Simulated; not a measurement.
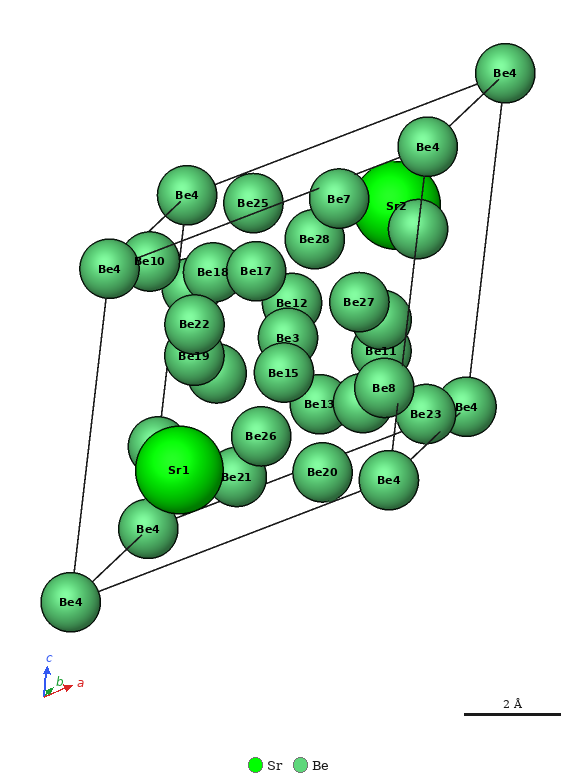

*The structure (spheres-only view of the cell of the calculation, seen slightly off an axis; atoms are numbered from 1 in the order of the input).*

## Run report: SrBe$_{13}$, field-gradient calculation

- system: SrBe$_{13}$ (Fm-3c, 28 atoms in the cell)
- method: DFT, r2SCAN, plane waves, PAW, no spin polarisation

The structure derives from a Materials Project entry. Figures and captions count atoms from 1; the log counts them from 0 in places.

**The input**
```yaml
crystal:
  lattice:
    - [0.0, 5.209245874, 5.209245874]
    - [5.209245874, 0.0, 5.209245874]
    - [5.209245874, 5.209245874, 0.0]
  atoms:
    - { symbol: Sr, position: [0.25, 0.25, 0.25] }
    - { symbol: Sr, position: [0.75, 0.75, 0.75] }
    - { symbol: Be, position: [0.5, 0.5, 0.5] }
    - { symbol: Be, position: [0.0, 0.0, 0.0] }
    - { symbol: Be, position: [0.21380074, 0.78619926, 0.43486623] }
    - { symbol: Be, position: [0.93486623, 0.28619926, 0.71380074] }
    - { symbol: Be, position: [0.71380074, 0.06513377, 0.93486623] }
    - { symbol: Be, position: [0.93486623, 0.06513377, 0.28619926] }
    - { symbol: Be, position: [0.06513377, 0.93486623, 0.71380074] }
    - { symbol: Be, position: [0.06513377, 0.28619926, 0.93486623] }
    - { symbol: Be, position: [0.71380074, 0.93486623, 0.28619926] }
    - { symbol: Be, position: [0.43486623, 0.78619926, 0.56513377] }
    - { symbol: Be, position: [0.56513377, 0.78619926, 0.21380074] }
    - { symbol: Be, position: [0.78619926, 0.56513377, 0.43486623] }
    - { symbol: Be, position: [0.56513377, 0.21380074, 0.43486623] }
    - { symbol: Be, position: [0.78619926, 0.43486623, 0.21380074] }
    - { symbol: Be, position: [0.43486623, 0.21380074, 0.78619926] }
    - { symbol: Be, position: [0.21380074, 0.56513377, 0.78619926] }
    - { symbol: Be, position: [0.21380074, 0.43486623, 0.56513377] }
    - { symbol: Be, position: [0.71380074, 0.28619926, 0.06513377] }
    - { symbol: Be, position: [0.28619926, 0.93486623, 0.06513377] }
    - { symbol: Be, position: [0.28619926, 0.06513377, 0.71380074] }
    - { symbol: Be, position: [0.93486623, 0.71380074, 0.06513377] }
    - { symbol: Be, position: [0.06513377, 0.71380074, 0.28619926] }
    - { symbol: Be, position: [0.28619926, 0.71380074, 0.93486623] }
    - { symbol: Be, position: [0.43486623, 0.56513377, 0.21380074] }
    - { symbol: Be, position: [0.78619926, 0.21380074, 0.56513377] }
    - { symbol: Be, position: [0.56513377, 0.43486623, 0.78619926] }
kpoints:
  mp_grid: { grid: [6, 6, 6] }
scf:
  occupations: { method: fermi_dirac, width: 0.05 }
  algorithm: direct_min
hamiltonian:
  xc: r2scan
  pseudopotentials: { kind: paw }
output:
  forces: true
  stress: true
  populations: true
  efg:
    quadrupole_moments_barn: { Sr: 0.305, Be: 0.05288 }
    contact_densities: true
```

Machine: 1 thread of Arm Neoverse V2, 24 GiB of memory available, shared host.

Command:
```bash
dft run input.yaml --threads 1 --pin off --max-ram 2560MiB --backend cpu --events-out ev --progress --plain --runs-dir out
```

**Output**
```
Sr: output.efg is read without spin–orbit coupling, which moves field gradients at and beside such atoms by some per cent and up to a factor of two; PAW files take it under magnetization.noncollinear and magnetization.spin_orbit
Engine: dft, aarch64-unknown-linux-gnu
Pseudopotentials: kind: paw
Pseudopotential: Sr, paw, valence charge 10, recommended cutoff 500 eV (meta_gga), Sr.paw
Pseudopotential: Be, paw, valence charge 2, recommended cutoff 500 eV (meta_gga), Be.paw
Functional definition: r2SCAN
  parameter k0 = 0.174
  parameter k1 = 0.065
  parameter a1 = 4.9479
  exchange = r2scan_x(k0 = k0, k1 = k1, a1 = a1)
  correlation = r2scan_c
Crystal: 28 atoms, lattice volume = 282.719 Å³
Basis set: ecut = 500 eV, 7239 PW (Γ), exchange–correlation on 216×216×216 points (64 copies of the dense FFT grid, shifted against one another)
Bands: 64, of which v1, the nominal top of the filled ones, is band 36 counted from 1 (35 counted from 0)
Symmetry: 48 space group operations
Space group: Fm-3c (ITA 226), of the structure as read, at distance tolerance 6.6e-5 Å
k-points: 16 of 216
Non-local potential: Sr, projectors of the file, l = 0: 3, l = 1: 2, l = 2: 2
Non-local potential: Be, projectors of the file, l = 0: 2, l = 1: 2, l = 2: 1
PAW form: soft (Blöchl's): semilocal exchange-correlation on the pseudo side does not see the compensation charge
PAW frozen core: Sr, regenerated for the run's functional (the file was generated under x = pbe(κ = 0.804, μ = 0.2195149727645171), c = pbe(β = 0.06672455060314922))
PAW frozen core: Be, regenerated for the run's functional (the file was generated under x = pbe(κ = 0.804, μ = 0.2195149727645171), c = pbe(β = 0.06672455060314922))
PAW one-centre angular grid: Sr, 302 points (default); XC on 160 Gauss nodes
PAW one-centre angular grid: Be, 302 points (default); XC on 255 of its mesh's 2635 points in the sphere
Initial density: superposition of atomic densities (neutral atoms: chi_scale 0, normalization atom), corrected by the library's trained network
Initial wavefunctions: pseudopotential atomic-orbital guess
Functional: x = r2scan, c = r2scan; τ floored in thin density (d = 2e-4 eV/Å³)
SCF iter   1: F=—  HF=-9538.287835 eV  |F-HF|=—  |Δ(HF+E_count)|=         —  Δρ=3.02e-3  dr2=2.01e-2  dr2_τ=6.79e-1  ethr=1.77e-3  ⟨swp⟩=12.3  Hψ=6303  notcnv=0
preconditioner: auto → Kerker (q_TF=auto, 2.172 Å⁻¹)  [metal: Δε(μ)=0.033 eV  Ē_g=10.902 eV  σ=0.050 eV  W_gap=0.16  n_scr=58 (ndim 8)  ℏωp=18.2 eV  f_vac=0.000  D(μ)=3.49/eV (n_scr^D=14)]
iter 2 solved again at ethr=2.26e-6 eV; its pass at ethr=2.79e-5 eV (dr2=1.63e-3 eV) is discarded
SCF iter   2: F=—  HF=-9538.557298 eV  |F-HF|=—  |Δ(HF+E_count)|=   2.69e-1  Δρ=9.07e-4  dr2=1.63e-3  dr2_τ=7.55e-5  ethr=2.26e-6  ⟨swp⟩=2.2  Hψ=4911  notcnv=0  defer=1
SCF iter   3: F=—  HF=-9538.559037 eV  |F-HF|=—  |Δ(HF+E_count)|=   1.74e-3  Δρ=8.89e-5  dr2=2.11e-5  dr2_τ=4.63e-6  ethr=2.26e-6  ⟨swp⟩=3.1  Hψ=1918  notcnv=0  defer=1
SCF iter   4: F=—  HF=-9538.559051 eV  |F-HF|=—  |Δ(HF+E_count)|=   1.46e-5  Δρ=9.77e-6  dr2=2.28e-7  dr2_τ=1.13e-7  ethr=2.94e-8  ⟨swp⟩=3.1  Hψ=1854  notcnv=0  defer=1
SCF iter   5: F=-9538.559051 eV  HF=-9538.559051 eV  |F-HF|=1.15e-9  |Δ(HF+E_count)|=   6.74e-8  Δρ=8.25e-7  dr2=2.35e-9  dr2_τ=1.63e-10  ethr=3.17e-10  ⟨swp⟩=4.0  Hψ=2289  notcnv=0
SCF 1 converged in 5 iterations: F = -9538.559051 eV  dr2 = 2.35e-9
  Residual-converged pass: ⟨swp⟩=3.3  Hψ=2014  notcnv=0  max |occ|·‖R‖ = 6.4e-6 eV (tolerance 6.7e-6 eV)  dr2=2.34e-9  dr2_τ=1.78e-10  dr2_onsite=9.93e-11  max |Δocc| = 2.2e-9
  greatest PAW one-centre occupation: 0.989 electrons in one spin orbital (limit 2), on the Sr atom at site 1 (counted from 0), in its partial waves of l = 0
```

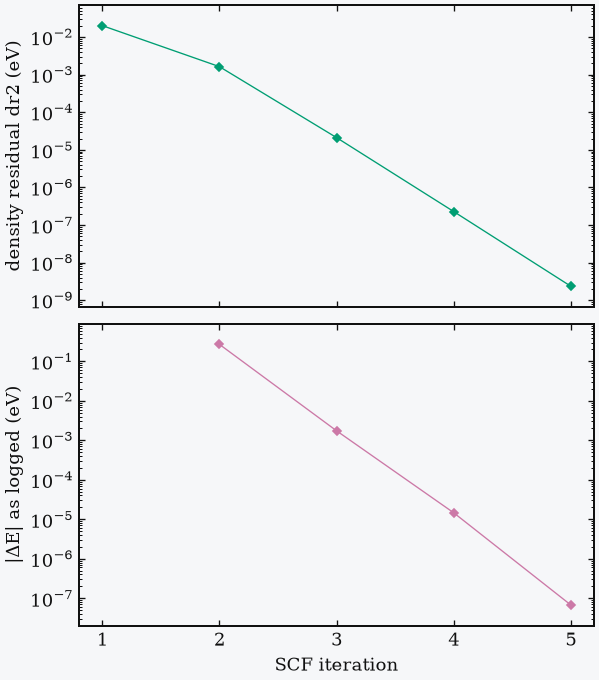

*Convergence of the self-consistent field: density residual dr2 and size of the energy change against the SCF iteration.*

The residual falls at every step.

```
SCF converged after 5 iterations
Stability not checked: this state was not tested for a lower state beside it, because a direct minimisation reached the state, and no test of it is asked (direct_minimisation; see scf.lower_state_search)
Free energy (F): -9538.559051 eV
Harris-Foulkes:  -9538.559051 eV  (|F-HF|=1.15e-9)
Internal energy: -9538.531085 eV  (E = F + TS)
E sigma→0 (E₀):  -9538.545068 eV
Entropy (-TS):   -0.027967 eV (-0.999 meV/atom)
Fermi energy:    7.291548 eV
--- Per-component energies (eV) ---
  E_band       = -55.141205
  E_kinetic    = 1019.941091
  E_local      = -1270.815287  (includes V_loc(G=0)·N_el)
  E_nonlocal   = 514.425648
  E_hartree    = 341.988784
  E_xc         = -814.262700
  E_vxc        = -925.664258  (∫ρ·V_xc dr)
  E_paw        = -7014.798688  (= ΣΔE_a)
  E_vpaw       = -117.308327  (= ΣTr[D̂ρ^β])
  E_aug_tail   = -0.000010  (compensation charges beyond the density's cutoff)
  E_vtau       = 40.303146  (kinetic-family band-sum trace: ∫τ·v_τ [+ j·A + Jᵃ·Aᵃ] dr)
  E_ewald      = -2314.405147
  E_core_change = -0.604776  (= ΣΔE_core)
  E_smearing   = -0.027967  (= −TS)
  E_closure    = 0.000000  (closes the sum)
  Σ components = -9538.559051   (vs F -9538.559051, Δ=0.00e0)
--- Forces (eV/Å), atoms counted from 1 ---
  atom   1  Sr    -0.00000000     0.00000000     0.00000000
  atom   2  Sr    -0.00000000    -0.00000000    -0.00000000
  atom   3  Be     0.00000000    -0.00000000    -0.00000000
  atom   4  Be     0.00000000     0.00000000     0.00000000
  atom   5  Be    -0.04076467     0.02366699    -0.00000000
  atom   6  Be    -0.00000000     0.02366699    -0.04076467
  atom   7  Be    -0.00000000     0.02366699     0.04076467
  atom   8  Be    -0.02366699    -0.04076467    -0.00000000
  atom   9  Be     0.02366699     0.04076467    -0.00000000
  atom  10  Be    -0.04076467     0.00000000    -0.02366699
  atom  11  Be    -0.04076467    -0.00000000     0.02366699
  atom  12  Be    -0.02366699    -0.00000000    -0.04076467
  atom  13  Be    -0.00000000     0.04076467    -0.02366699
  atom  14  Be     0.00000000    -0.04076467    -0.02366699
  atom  15  Be     0.02366699     0.00000000     0.04076467
  atom  16  Be     0.02366699     0.00000000    -0.04076467
  atom  17  Be     0.00000000    -0.04076467     0.02366699
  atom  18  Be    -0.02366699    -0.00000000     0.04076467
  atom  19  Be    -0.00000000     0.04076467     0.02366699
  atom  20  Be    -0.02366699     0.04076467     0.00000000
  atom  21  Be     0.00000000    -0.02366699    -0.04076467
  atom  22  Be     0.04076467     0.00000000    -0.02366699
  atom  23  Be     0.04076467     0.00000000     0.02366699
  atom  24  Be     0.00000000    -0.02366699     0.04076467
  atom  25  Be     0.02366699    -0.04076467    -0.00000000
  atom  26  Be     0.04076467     0.02366699    -0.00000000
  atom  27  Be     0.04076467    -0.02366699    -0.00000000
  atom  28  Be    -0.04076467    -0.02366699     0.00000000
  max |Σ_I F_I| component: 9.01e-17 eV/Å
--- Stress (GPa, compression-positive) ---
       -0.323718       0.000000       0.000000
        0.000000      -0.323718       0.000000
       -0.000000       0.000000      -0.323718
  P = ⅓ Tr σ = -0.3237 GPa (-3.237 kbar)
--- PAW observables at the nuclei: V_zz in 10²¹ V/m², potentials from the cell's mean, atoms counted from 1 ---
  atom   1  Sr V_zz =    -0.000000   η = 0.0000   by run symmetry: forbidden   C_q = -0.0000 MHz
            electrostatic potential = -5508.318116 V   contact ρ = 400760.424913 e/Å³
  atom   2  Sr V_zz =    -0.000000   η = 0.0000   by run symmetry: forbidden   C_q = -0.0000 MHz
            electrostatic potential = -5508.318116 V   contact ρ = 400760.424913 e/Å³
  atom   3  Be V_zz =    -0.000000   η = 0.0000   by run symmetry: forbidden   C_q = -0.0000 MHz
            electrostatic potential = -242.792325 V   contact ρ = 238.102424 e/Å³
  atom   4  Be V_zz =    +0.000000   η = 0.0000   by run symmetry: forbidden   C_q = +0.0000 MHz
            electrostatic potential = -242.792325 V   contact ρ = 238.102424 e/Å³
  atom   5  Be V_zz =    +0.184429   η = 0.6833   by run symmetry: allowed   C_q = +0.2358 MHz
            electrostatic potential = -242.197490 V   contact ρ = 237.856987 e/Å³
  atom   6  Be V_zz =    +0.184429   η = 0.6833   by run symmetry: allowed   C_q = +0.2358 MHz
            electrostatic potential = -242.197490 V   contact ρ = 237.856987 e/Å³
  atom   7  Be V_zz =    +0.184429   η = 0.6833   by run symmetry: allowed   C_q = +0.2358 MHz
            electrostatic potential = -242.197490 V   contact ρ = 237.856987 e/Å³
  atom   8  Be V_zz =    +0.184429   η = 0.6833   by run symmetry: allowed   C_q = +0.2358 MHz
            electrostatic potential = -242.197490 V   contact ρ = 237.856987 e/Å³
  atom   9  Be V_zz =    +0.184429   η = 0.6833   by run symmetry: allowed   C_q = +0.2358 MHz
            electrostatic potential = -242.197490 V   contact ρ = 237.856987 e/Å³
  atom  10  Be V_zz =    +0.184429   η = 0.6833   by run symmetry: allowed   C_q = +0.2358 MHz
            electrostatic potential = -242.197490 V   contact ρ = 237.856987 e/Å³
  atom  11  Be V_zz =    +0.184429   η = 0.6833   by run symmetry: allowed   C_q = +0.2358 MHz
            electrostatic potential = -242.197490 V   contact ρ = 237.856987 e/Å³
  atom  12  Be V_zz =    +0.184429   η = 0.6833   by run symmetry: allowed   C_q = +0.2358 MHz
            electrostatic potential = -242.197490 V   contact ρ = 237.856987 e/Å³
  atom  13  Be V_zz =    +0.184429   η = 0.6833   by run symmetry: allowed   C_q = +0.2358 MHz
            electrostatic potential = -242.197490 V   contact ρ = 237.856987 e/Å³
  atom  14  Be V_zz =    +0.184429   η = 0.6833   by run symmetry: allowed   C_q = +0.2358 MHz
            electrostatic potential = -242.197490 V   contact ρ = 237.856987 e/Å³
  atom  15  Be V_zz =    +0.184429   η = 0.6833   by run symmetry: allowed   C_q = +0.2358 MHz
            electrostatic potential = -242.197490 V   contact ρ = 237.856987 e/Å³
  atom  16  Be V_zz =    +0.184429   η = 0.6833   by run symmetry: allowed   C_q = +0.2358 MHz
            electrostatic potential = -242.197490 V   contact ρ = 237.856987 e/Å³
  atom  17  Be V_zz =    +0.184429   η = 0.6833   by run symmetry: allowed   C_q = +0.2358 MHz
            electrostatic potential = -242.197490 V   contact ρ = 237.856987 e/Å³
  atom  18  Be V_zz =    +0.184429   η = 0.6833   by run symmetry: allowed   C_q = +0.2358 MHz
            electrostatic potential = -242.197490 V   contact ρ = 237.856987 e/Å³
  atom  19  Be V_zz =    +0.184429   η = 0.6833   by run symmetry: allowed   C_q = +0.2358 MHz
            electrostatic potential = -242.197490 V   contact ρ = 237.856987 e/Å³
  atom  20  Be V_zz =    +0.184429   η = 0.6833   by run symmetry: allowed   C_q = +0.2358 MHz
            electrostatic potential = -242.197490 V   contact ρ = 237.856987 e/Å³
  atom  21  Be V_zz =    +0.184429   η = 0.6833   by run symmetry: allowed   C_q = +0.2358 MHz
            electrostatic potential = -242.197490 V   contact ρ = 237.856987 e/Å³
  atom  22  Be V_zz =    +0.184429   η = 0.6833   by run symmetry: allowed   C_q = +0.2358 MHz
            electrostatic potential = -242.197490 V   contact ρ = 237.856987 e/Å³
  atom  23  Be V_zz =    +0.184429   η = 0.6833   by run symmetry: allowed   C_q = +0.2358 MHz
            electrostatic potential = -242.197490 V   contact ρ = 237.856987 e/Å³
  atom  24  Be V_zz =    +0.184429   η = 0.6833   by run symmetry: allowed   C_q = +0.2358 MHz
            electrostatic potential = -242.197490 V   contact ρ = 237.856987 e/Å³
  atom  25  Be V_zz =    +0.184429   η = 0.6833   by run symmetry: allowed   C_q = +0.2358 MHz
            electrostatic potential = -242.197490 V   contact ρ = 237.856987 e/Å³
  atom  26  Be V_zz =    +0.184429   η = 0.6833   by run symmetry: allowed   C_q = +0.2358 MHz
            electrostatic potential = -242.197490 V   contact ρ = 237.856987 e/Å³
  atom  27  Be V_zz =    +0.184429   η = 0.6833   by run symmetry: allowed   C_q = +0.2358 MHz
            electrostatic potential = -242.197490 V   contact ρ = 237.856987 e/Å³
  atom  28  Be V_zz =    +0.184429   η = 0.6833   by run symmetry: allowed   C_q = +0.2358 MHz
            electrostatic potential = -242.197490 V   contact ρ = 237.856987 e/Å³
--- Band table (eV; the first three rows and the last of 16) ---
  k-point 0: bands = ["-27.9310", "-27.9294", "-9.5891", "-9.5891", "-9.5891", "-9.5525", "-9.5525", "-9.5525", "-3.1636", "-1.2238", "-0.4762", "-0.4762", "-0.4762", "1.1130", "1.1130", "1.5150", "1.5150", "1.5150", "2.0156", "2.0156", "2.0156", "2.4512", "3.8913", "5.1148", "5.1148", "5.1374", "5.1374", "5.1374", "5.5346", "5.5346", "5.5346", "6.1332", "6.1332", "6.1332", "7.8069", "7.8069", "7.8069", "8.9513", "8.9513", "8.9513", "9.3399", "9.3399", "9.3399", "9.4105", "9.9066", "10.2404", "10.2404", "10.2404", "10.2670", "10.2670", "10.4303", "10.4303", "12.1514", "12.1514", "12.1514", "12.6192", "13.4931", "13.4931", "13.4931", "14.5267", "14.5267", "14.5267", "16.5749", "16.5749"]
  k-point 1: bands = ["-27.9309", "-27.9295", "-9.5873", "-9.5868", "-9.5868", "-9.5557", "-9.5551", "-9.5551", "-3.0721", "-1.5187", "-0.4313", "-0.4313", "-0.1954", "0.6984", "0.6984", "1.1179", "1.9512", "2.0692", "2.0692", "2.1250", "2.1250", "2.9596", "4.2922", "4.5508", "4.5508", "4.8978", "5.1546", "5.1546", "5.4894", "5.4894", "5.5391", "5.9846", "6.1751", "6.1751", "7.2516", "7.6985", "7.6985", "8.2654", "8.6811", "8.6811", "9.3046", "9.3046", "9.6532", "9.7893", "10.2854", "10.4060", "10.4060", "10.5370", "10.7977", "10.7977", "11.0017", "11.0017", "12.3205", "12.3835", "12.3835", "12.8437", "13.6041", "13.6041", "13.6920", "14.2697", "14.3659", "14.3659", "15.0608", "15.8505"]
  k-point 2: bands = ["-27.9306", "-27.9298", "-9.5820", "-9.5804", "-9.5804", "-9.5639", "-9.5621", "-9.5621", "-2.8132", "-1.9813", "-0.2962", "-0.2962", "0.1107", "0.2608", "0.2608", "0.6239", "2.1928", "2.4491", "2.4491", "2.9132", "2.9132", "3.6355", "3.7162", "3.7162", "4.2250", "4.7641", "4.7641", "5.1206", "5.3916", "5.4546", "5.4546", "5.9876", "6.0038", "6.0038", "6.5644", "7.2867", "7.5766", "7.5766", "8.0825", "8.0825", "9.8915", "10.1044", "10.1044", "10.1463", "10.8030", "10.8586", "10.8586", "11.1416", "11.3965", "11.3965", "11.9449", "11.9449", "12.6838", "12.9401", "12.9454", "12.9454", "13.2204", "13.5357", "13.5357", "14.3849", "14.3849", "14.4412", "14.7223", "14.7223"]
  k-point 15: bands = ["-27.9304", "-27.9301", "-9.6003", "-9.5969", "-9.5836", "-9.5604", "-9.5477", "-9.5459", "-2.3563", "-2.1373", "-1.1841", "-0.8712", "-0.2637", "0.5981", "1.5327", "1.7911", "1.9975", "2.2182", "2.4638", "2.5112", "3.5828", "3.6846", "3.8859", "3.9201", "3.9956", "4.2220", "4.4937", "4.8458", "4.9376", "5.0026", "5.3250", "5.6882", "5.8080", "6.2204", "6.4089", "6.4680", "7.6552", "7.7260", "8.3081", "8.8836", "9.3398", "9.8531", "10.3420", "10.3909", "10.5252", "11.1540", "11.3770", "11.7926", "11.8230", "12.2041", "12.5313", "12.7513", "12.8390", "13.0651", "13.3312", "13.3512", "13.4041", "13.7417", "13.9846", "14.2591", "14.3027", "14.4873", "14.6437", "15.0308"]
--- Löwdin populations: 28 sites ---
  site symbol       q [e]
     0     Sr      8.9527
     1     Sr      8.9527
     2     Be      1.3650
     3     Be      1.3650
     4     Be      1.2961
     5     Be      1.2961
     6     Be      1.2961
     7     Be      1.2961
     8     Be      1.2961
     9     Be      1.2961
    10     Be      1.2961
    11     Be      1.2961
    12     Be      1.2961
    13     Be      1.2961
    14     Be      1.2961
    15     Be      1.2961
    16     Be      1.2961
    17     Be      1.2961
    18     Be      1.2961
    19     Be      1.2961
    20     Be      1.2961
    21     Be      1.2961
    22     Be      1.2961
    23     Be      1.2961
    24     Be      1.2961
    25     Be      1.2961
    26     Be      1.2961
    27     Be      1.2961
  spilling = 0.281354 (of n_electrons = 72.000000)
```

**File populations.tsv**
```
# site	symbol	l	j	q
# orbitals = lowdin
# n_electrons = 72.000000
# spilling = 0.281354
0	Sr	0_4S	-	1.984589
0	Sr	0_5S	-	0.975151
0	Sr	1_4P	-	5.993000
1	Sr	0_4S	-	1.984589
1	Sr	0_5S	-	0.975151
1	Sr	1_4P	-	5.993000
2	Be	0_2S	-	1.365037
3	Be	0_2S	-	1.365037
4	Be	0_2S	-	1.296124
5	Be	0_2S	-	1.296124
6	Be	0_2S	-	1.296124
7	Be	0_2S	-	1.296124
8	Be	0_2S	-	1.296124
9	Be	0_2S	-	1.296124
10	Be	0_2S	-	1.296124
11	Be	0_2S	-	1.296124
12	Be	0_2S	-	1.296124
13	Be	0_2S	-	1.296124
14	Be	0_2S	-	1.296124
15	Be	0_2S	-	1.296124
16	Be	0_2S	-	1.296124
17	Be	0_2S	-	1.296124
18	Be	0_2S	-	1.296124
19	Be	0_2S	-	1.296124
20	Be	0_2S	-	1.296124
21	Be	0_2S	-	1.296124
22	Be	0_2S	-	1.296124
23	Be	0_2S	-	1.296124
24	Be	0_2S	-	1.296124
25	Be	0_2S	-	1.296124
26	Be	0_2S	-	1.296124
27	Be	0_2S	-	1.296124
```

**Summary**

```csv
quantity,value
outcome,converged
space group (tolerance 0.01 Å),Fm-3c (226)
electrons treated,72
free energy,−9538.5591 eV
Fermi energy,7.292 eV
pressure,−0.32 GPa
field gradient V_zz (10²¹ V/m²),"Sr 0.0000, Sr 0.0000, Be 0.0000, Be 0.0000, Be 0.18, Be 0.18, Be 0.18, Be 0.18 (the first 8 of 28 sites)"
largest force (length of the vector),0.047 eV/Å
wall time,2 min
peak memory,1.5 GiB
```

**Notes**

Settings chosen away from the usual ones: scf.algorithm = "direct_min", hamiltonian.xc = "r2scan". Warnings of the run: the field gradients leave out spin–orbit coupling.
